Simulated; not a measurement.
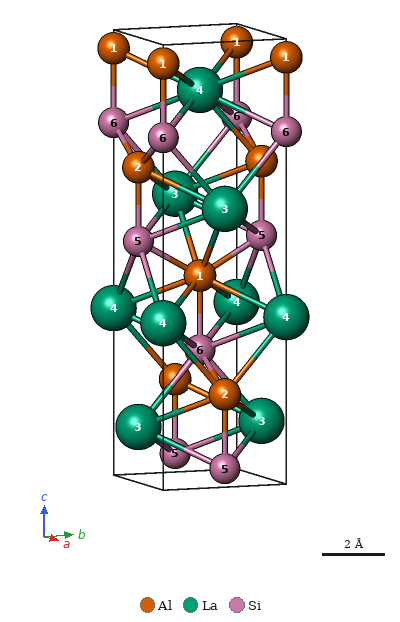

Fig. 1: The structure (ball-and-stick view of the cell 2 times as large as that of the calculation, set on its symmetry axes, seen slightly off an axis; atoms are numbered from 1 in the order of the input).

Single-point calculation of LaAlSi

System: LaAlSi (6 atoms in the cell).
Method: DFT PBEsol, scalar-relativistic, plane waves, PAW, no spin polarisation.

The structure derives from a Materials Project entry. Figures and captions count atoms from 1; the log counts them from 0 in places.

## Input file
```yaml
crystal:
  lattice:
    - [-2.17407699, 2.17407699, 7.34848328]
    - [2.17407699, -2.17407699, 7.34848328]
    - [2.17407699, 2.17407699, -7.34848328]
  atoms:
    - { symbol: Al, position: [0.95826459, 0.95826459, 0.0] }
    - { symbol: Al, position: [0.70826459, 0.20826459, 0.5] }
    - { symbol: La, position: [0.12502555, 0.62502555, 0.5] }
    - { symbol: La, position: [0.37502555, 0.37502555, 0.0] }
    - { symbol: Si, position: [0.54170886, 0.04170886, 0.5] }
    - { symbol: Si, position: [0.79170886, 0.79170886, 0.0] }
basis:
  ecutwfc: 420
kpoints:
  mp_grid: { grid: [6, 6, 6] }
hamiltonian:
  xc: pbesol
scf:
  occupations: { method: gaussian, width: 0.1 }
output:
  forces: true
  stress: true
  eigenvalues: true
```

Run on 8 threads of Arm Neoverse V2, 24 GiB of memory available, shared host.

Command:
```bash
dft run input.yaml --threads 8 --pin off --max-ram 14336MiB --backend cpu --events-out ev --progress --plain --runs-dir out
```

## Output
```
basis.fft_grid_basis auto: the FFT boxes are laid along the combinations [[1, 0, 1], [0, 1, 1], [0, 0, 1]] of the cell's own vectors, 4.348, 4.348 and 7.966 Å long. The dense box has 30×30×54 points. Along the cell's own vectors, as sized, it would have 54×54×54, 3.24 times as many. Of the 8 symmetry operations that the crystal satisfies within crystal.symmetry.tolerance (time reversal apart; of a slab, those that keep its plane) the dense box along the cell's own vectors carries 8, and the one as laid loses 6 of those. basis.fft_grid_basis: typed keeps the cell's own vectors: state it where this run's energies or levels are differenced outside the engine with another run's, or held beside a run that keeps those vectors.
Engine: dft, aarch64-unknown-linux-gnu
Pseudopotentials: kind: paw
Pseudopotential: Al, paw, valence charge 3, recommended cutoff 420 eV (normal), Al.paw
Pseudopotential: La, paw, valence charge 11, recommended cutoff 420 eV (normal), La.paw
Pseudopotential: Si, paw, valence charge 4, recommended cutoff 420 eV (normal), Si.paw
Functional definition: PBEsol
  exchange = pbesol_x
  correlation = pbesol_c
Crystal: 6 atoms, lattice volume = 138.934 Å³
Basis set: ecut = 420 eV, 2729 PW (Γ), FFT grids on a1+a3, a2+a3, a3, exchange–correlation on 60×60×108 points (8 copies of the dense FFT grid, shifted against one another)
Bands: 24, of which v1, the nominal top of the filled ones, is band 18 counted from 1 (17 counted from 0)
Symmetry: 8 space group operations
Space group: I41md (ITA 109), of the structure as read, at distance tolerance 5.2e-5 Å
k-points: 30 of 216 (time reversal used)
Non-local potential: Al, projectors of the file, l = 0: 2, l = 1: 2, l = 2: 1
Non-local potential: La, projectors of the file, l = 0: 3, l = 1: 2, l = 2: 2, l = 3: 3
Non-local potential: Si, projectors of the file, l = 0: 2, l = 1: 2, l = 2: 2
PAW form: soft (Blöchl's): semilocal exchange-correlation on the pseudo side does not see the compensation charge
PAW frozen core: Al, regenerated for the run's functional, and the local potential with it (the file was generated under x = pbe(κ = 0.804, μ = 0.2195149727645171), c = pbe(β = 0.06672455060314922))
PAW frozen core: La, regenerated for the run's functional, and the local potential with it (the file was generated under x = pbe(κ = 0.804, μ = 0.2195149727645171), c = pbe(β = 0.06672455060314922))
PAW frozen core: Si, regenerated for the run's functional, and the local potential with it (the file was generated under x = pbe(κ = 0.804, μ = 0.2195149727645171), c = pbe(β = 0.06672455060314922))
PAW one-centre angular grid: Al, 110 points (default); XC on 64 Gauss nodes
PAW one-centre angular grid: La, 590 points (default); XC on 64 Gauss nodes
PAW one-centre angular grid: Si, 110 points (default); XC on 64 Gauss nodes
Initial density: superposition of atomic densities (neutral atoms: chi_scale 0, normalization atom), corrected by the library's trained network
Initial wavefunctions: pseudopotential atomic-orbital guess
Functional: x = pbesol(κ = 0.804, μ = 0.12345679012345678), c = pbesol(β = 0.046)
SCF iter   1: F=—  HF=-14618.770031 eV  |F-HF|=—  |Δ(HF+E_count)|=         —  Δρ=3.04e-3  dr2=2.96e-2  ethr=1.77e-3  ⟨swp⟩=6.5  Hψ=3822  notcnv=0
preconditioner: auto → Kerker (q_TF=auto, 2.178 Å⁻¹)  [metal: Δε(μ)=0.128 eV  Ē_g=9.727 eV  σ=0.100 eV  W_gap=0.48  n_scr=24 (ndim 8)  ℏωp=17.8 eV  f_vac=0.000  D(μ)=1.34/eV (n_scr^D=2)]
SCF iter   2: F=—  HF=-14618.762535 eV  |F-HF|=—  |Δ(HF+E_count)|=   7.50e-3  Δρ=1.73e-3  dr2=8.86e-3  ethr=8.21e-5  ⟨swp⟩=2.5  Hψ=1468  notcnv=0
SCF iter   3: F=—  HF=-14618.760279 eV  |F-HF|=—  |Δ(HF+E_count)|=   2.26e-3  Δρ=3.52e-4  dr2=3.58e-4  ethr=2.46e-5  ⟨swp⟩=2.0  Hψ=994  notcnv=0
SCF iter   4: F=—  HF=-14618.760198 eV  |F-HF|=—  |Δ(HF+E_count)|=   8.11e-5  Δρ=1.04e-4  dr2=2.47e-5  ethr=9.94e-7  ⟨swp⟩=2.0  Hψ=1053  notcnv=0
SCF iter   5: F=—  HF=-14618.760189 eV  |F-HF|=—  |Δ(HF+E_count)|=   9.48e-6  Δρ=1.90e-5  dr2=5.33e-7  ethr=6.86e-8  ⟨swp⟩=2.0  Hψ=1019  notcnv=0
SCF iter   6: F=-14618.760188 eV  HF=-14618.760188 eV  |F-HF|=5.74e-9  |Δ(HF+E_count)|=   5.54e-8  Δρ=3.34e-6  dr2=1.99e-8  ethr=2.78e-10  ⟨swp⟩=12.7  Hψ=3884  notcnv=0
SCF 1 converged in 6 iterations: F = -14618.760188 eV  dr2 = 1.99e-8
  greatest PAW one-centre occupation: 0.972 electrons in one spin orbital (limit 2), on the La atom at site 3 (counted from 0), in its partial waves of l = 0
SCF converged after 6 iterations
Free energy (F): -14618.760188 eV
Harris-Foulkes:  -14618.760188 eV  (|F-HF|=5.74e-9)
Internal energy: -14618.753268 eV  (E = F + TS)
E sigma→0 (E₀):  -14618.756728 eV
Entropy (-TS):   -0.006920 eV (-1.153 meV/atom)
Fermi energy:    9.491107 eV
--- Per-component energies (eV) ---
  E_band       = -56.980954
  E_kinetic    = 508.864947
  E_local      = -734.859217  (includes V_loc(G=0)·N_el)
  E_nonlocal   = 264.749198
  E_hartree    = 246.104998
  E_xc         = -464.887677
  E_vxc        = -446.508888  (∫ρ·V_xc dr)
  E_paw        = -12564.108969  (= ΣΔE_a)
  E_vpaw       = -141.439138  (= ΣTr[D̂ρ^β])
  E_aug_tail   = 0.000006  (compensation charges beyond the density's cutoff)
  E_ewald      = -1875.056972
  E_core_change = 0.440418  (= ΣΔE_core)
  E_smearing   = -0.006920  (= −TS)
  E_closure    = -0.000000  (closes the sum)
  Σ components = -14618.760188   (vs F -14618.760188, Δ=0.00e0)
--- Forces (eV/Å), atoms counted from 1 ---
  atom   1  Al    -0.00000000     0.00000000     0.05765833
  atom   2  Al     0.00000000     0.00000000     0.05765833
  atom   3  La     0.00000000     0.00000000     0.01761972
  atom   4  La    -0.00000000    -0.00000000     0.01761972
  atom   5  Si     0.00000000     0.00000000    -0.07527833
  atom   6  Si    -0.00000000     0.00000000    -0.07527833
  max |Σ_I F_I| component: 5.52e-7 eV/Å
--- Stress (GPa, compression-positive) ---
       -3.300191       0.000000      -0.000000
        0.000000      -3.300191      -0.000000
       -0.000000       0.000000      -2.617365
  P = ⅓ Tr σ = -3.0726 GPa (-30.726 kbar)
--- Band table (eV; the first three rows and the last of 30) ---
  k-point 0: bands = ["-22.9820", "-22.9519", "-6.9708", "-6.6398", "-6.6398", "-6.6216", "-6.6216", "-6.5200", "-0.1547", "1.7553", "3.4457", "7.3190", "7.3190", "7.5803", "7.9942", "8.1868", "8.1868", "9.0377", "9.7460", "10.1489", "10.5864", "11.0301", "11.0301", "11.0726"]
  k-point 1: bands = ["-22.9736", "-22.9478", "-6.9162", "-6.7240", "-6.7062", "-6.7026", "-6.6788", "-6.5167", "0.3064", "1.8089", "3.6855", "6.1664", "6.3179", "7.0842", "7.7836", "8.2126", "9.3060", "9.3651", "9.7756", "9.8649", "10.1312", "10.6769", "11.1157", "11.2971"]
  k-point 2: bands = ["-22.9556", "-22.9410", "-6.8591", "-6.8494", "-6.8295", "-6.8031", "-6.7240", "-6.5460", "1.0431", "1.7475", "3.5660", "5.3251", "6.2028", "6.4197", "7.1668", "7.9652", "8.6623", "8.7940", "10.0409", "10.5486", "10.8416", "11.3417", "11.4060", "11.4994"]
  k-point 29: bands = ["-22.9670", "-22.9670", "-6.7558", "-6.7558", "-6.6753", "-6.6753", "-6.5853", "-6.5853", "0.5655", "0.5655", "5.3345", "5.3345", "7.3333", "7.3333", "8.0992", "8.0992", "8.1260", "8.1260", "10.5686", "10.5686", "10.8735", "10.8735", "11.3876", "11.3876"]
```

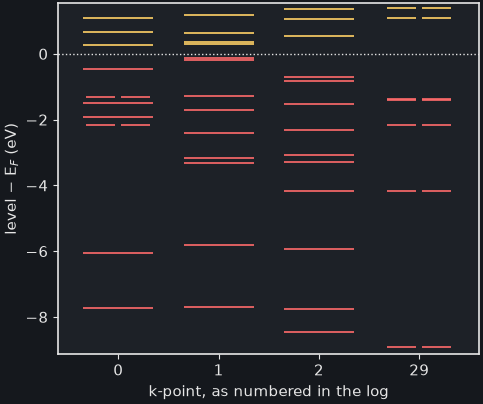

Fig. 2: Kohn–Sham levels near the Fermi level (dotted) at the few k-points that the log prints; levels within 0.02 eV of each other stand side by side. The system is metallic on the full mesh.

## Results in brief

| quantity | value |
| --- | --- |
| outcome | converged |
| space group (tolerance 0.01 Å) | I4₁md (109) |
| electrons treated | 36 |
| free energy | −14618.7602 eV |
| Fermi energy | 9.491 eV |
| gap on the k-point mesh | none (metallic) |
| pressure | −3.07 GPa |
| largest force (length of the vector) | 0.075 eV/Å |
| wall time | 1.8 s (CPU time 9.5 s) |
| peak memory | 0.5 GiB |
